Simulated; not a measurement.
Single-point calculation of CH3FMoO2S

- system: CH3FMoO2S
- method: RKS PBE/x2c-TZVPPall

Some settings of this run were made unusual or wrong on purpose. The geometry comes from this level: PBE0-D4/def2-TZVP. Figures and captions count atoms from 1; the log counts them from 0 in places.

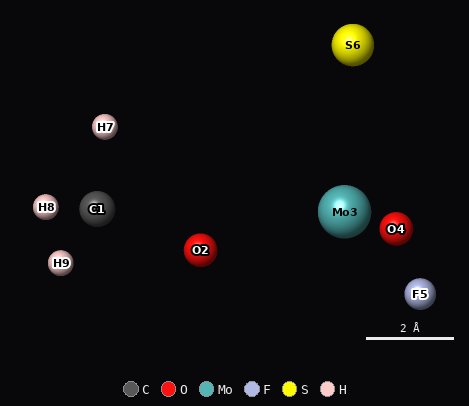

Figure 1. The structure as given in the input (ball-and-stick view, seen on its broad side; atoms are numbered from 1 in the order of the input). Sticks are drawn by distance; a stretched bond gets none, so the picture shows separate pieces.

### Input
```yaml
crystal:
  periodic: [false, false, false]
  atoms:
    - {symbol: C, position_ang: [-1.976862, 1.788754, 1.257555]}
    - {symbol: O, position_ang: [-1.190693, -0.142738, -0.398738]}
    - {symbol: Mo, position_ang: [1.662945, -1.823656, -1.369580]}
    - {symbol: O, position_ang: [1.888050, -1.717139, -4.511302]}
    - {symbol: F, position_ang: [1.588670, -5.126525, -0.253380]}
    - {symbol: S, position_ang: [4.777421, 0.095714, 0.203927]}
    - {symbol: H, position_ang: [-0.361146, 2.551239, 2.293814]}
    - {symbol: H, position_ang: [-2.876378, 3.284936, 0.157269]}
    - {symbol: H, position_ang: [-3.344951, 1.001920, 2.587932]}
basis:
  gaussian: {orbitals: x2c-TZVPPall}
hamiltonian: {xc: {name: PBE}}
output: {forces: true}
```

Run on 4 threads of Arm Neoverse V1, 23 GiB of memory available, shared host.

Launch command:
```bash
dft run in.yaml --threads 4 --pin off --events-out ev --progress --plain --max-ram 11315MiB
```

### The program's output
```
Functional definition: PBE
  name "PBE"
  cite "Perdew, Burke & Ernzerhof, Phys. Rev. Lett. 77, 3865 (1996) doi:10.1103/PhysRevLett.77.3865"
  parent pbe
  parameter kappa = 0.804
  parameter beta = 0.06672455060314922
  exchange = pbe_x(kappa = kappa, mu = beta*pi^2/3)
  correlation = pbe_c(beta = beta)
1638 factors; their error is unknown
mean field evaluation 1: about -128751.3854 eV, gradient 1.8e2 eV
mean field evaluation 2: about -124969.8928 eV, gradient 1.2e3 eV
mean field evaluation 4: about -127836.7707 eV, gradient 5.2e2 eV
mean field evaluation 8: about -128879.3825 eV, gradient 1.5e1 eV
mean field evaluation 16: about -128881.3535 eV, gradient 6.6e-3 eV
mean field evaluation 32: about -128871.1155 eV, gradient 6.2e1 eV
mean field evaluation 64: about -128880.2636 eV, gradient 2.0e1 eV
mean field evaluation 96: about -128876.2582 eV, gradient 2.3e1 eV
mean field evaluation 128: about -128879.4236 eV, gradient 2.2e1 eV
mean field evaluation 160: about -128881.3224 eV, gradient 7.0e-1 eV
mean field -128881.35353960 eV, -4736.3023836612 hartree, gradient 3.3e-6 eV, S^2 0.000000; 10 other end points of the search recorded, 0 dependent functions left out
the calculation of the forces begins
reference -128881.35361916 eV, -4736.3023865851 hartree; 46, 46 occupied and 241, 241 virtual orbitals, 1638 factors
Total energy: -128881.35361916 eV, -4736.3023865851 hartree
Relativity: scalar
Atom 0 at    -1.976862     1.788754     1.257555 Å, force    -0.327794     0.951140     0.879387 eV/Å
Atom 1 at    -1.190693    -0.142738    -0.398738 Å, force     0.443117     0.588174     0.600463 eV/Å
Atom 2 at     1.662945    -1.823656    -1.369580 Å, force     0.080042     0.123617    -1.222250 eV/Å
Atom 3 at     1.888050    -1.717139    -4.511302 Å, force    -0.186874    -0.063342     2.652290 eV/Å
Atom 4 at     1.588670    -5.126525    -0.253380 Å, force     0.043502     1.308024    -0.423769 eV/Å
Atom 5 at     4.777421     0.095714     0.203927 Å, force    -1.059804    -0.651168    -0.540249 eV/Å
Atom 6 at    -0.361146     2.551239     2.293814 Å, force    -2.190352    -1.097621    -1.470193 eV/Å
Atom 7 at    -2.876378     3.284936     0.157269 Å, force     1.279713    -2.147834     1.429041 eV/Å
Atom 8 at    -3.344951     1.001920     2.587932 Å, force     1.918450     0.989011    -1.904719 eV/Å
Dipole moment:    -0.410655     1.448359     0.752174 e Å
```

### Outcome

```json
{"quantity": "outcome", "value": "converged"}
{"quantity": "total energy", "value": "−128881.3536 eV"}
{"quantity": "SCF solution under orbital rotations", "value": "stable"}
{"quantity": "largest force (length of the vector)", "value": "2.880 eV/Å"}
{"quantity": "dipole moment", "value": "8.08 D"}
{"quantity": "wall time", "value": "30 s (CPU time 1.8 min)"}
{"quantity": "peak memory", "value": "0.49 GiB"}
```

A setting was made wrong on purpose: the coordinates are scaled as if typed in the wrong unit. The program still converged, but the numbers can't be taken as results for the intended system.
